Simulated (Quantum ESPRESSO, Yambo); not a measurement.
LuBi2O4Cl (P4/mmm), treated twice.

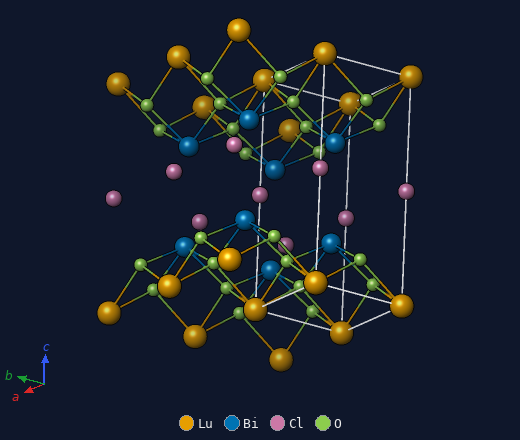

The structure (lutetium orange, bismuth blue, chlorine pink, oxygen green). 2×2×1 cells are drawn. Some periodic images of atoms are drawn too.

```xyz
8
Lattice="3.8232 0.0000 0.0000 0.0000 3.8232 0.0000 0.0000 0.0000 8.8560" Properties=species:S:1:pos:R:3 pbc="T T T"
Lu    0.0000    0.0000    0.0000
Bi    1.9116    1.9116    6.3701
Bi    1.9116    1.9116    2.4859
Cl    0.0000    0.0000    4.4280
O     1.9116    0.0000    7.5099
O     0.0000    1.9116    7.5099
O     1.9116    0.0000    1.3461
O     0.0000    1.9116    1.3461
```

The cell and positions come from the Crystallography Open Database and are kept as given unless a step says otherwise. Spin-orbit coupling is left out unless a run names it.

The first (Yambo, G0W0 on PBEsol, norm-conserving files, 4×4×1 mesh, 271 bands, screening to 156.5 eV, Godby-Needs plasmon pole) moved the gap on the mesh from 1.13 eV to 1.29 eV.

Q: What gap does the second give (Yambo, one-shot COHSEX on PBEsol, norm-conserving files, 4×4×1 mesh, 271 bands, screening to 156.5 eV, static)?

2.78 eV, that is +1.50 eV from the first. The static limit lacks the factor Z and usually overshoots.

In the one-shot COHSEX run levels were corrected at 2 k points alone, so a gap called «on the mesh» is the least over those, and an edge elsewhere would be missed.

The 4×4×1 mesh is coarse for this cell, which bears on the long-range parts of exchange and screening.

Wall times in the study that this comes from, which may hold more runs than are used here (PBEsol, LuBi2ClO4, 8 atoms, cutoff 92 Ry), all on 8 MPI ranks of Arm Neoverse V1, shared host:

| program | run | k-mesh | bands | wall time |
| --- | --- | --- | --- | --- |
| Quantum ESPRESSO's pw.x | SCF | 6×6×4 | – | 80 s |
| Quantum ESPRESSO's pw.x | states at fixed density | 4×4×1 | 590 | 3.2 min |

Each time is that of one step. Some steps read the files of earlier runs, which need not all be listed here.

[Paths, hosts, dates, memory and timing lines, banners, echoed tables and standing remarks are left out of the program output.]

[Logs are printed without paths, hosts, clocks, repeated set-up lines and the standing remarks that a program may print on its own settings, such as how far it seeks lower states.]

[Runs of the session that timed out or met a known fault of the program may be left out.]

[Hosts, paths, dates, database ids (printed as entryN), source tags and the programs' standing remarks are cut or masked in the printed files.]

[This study's Quantum ESPRESSO runs used version 7.5.]
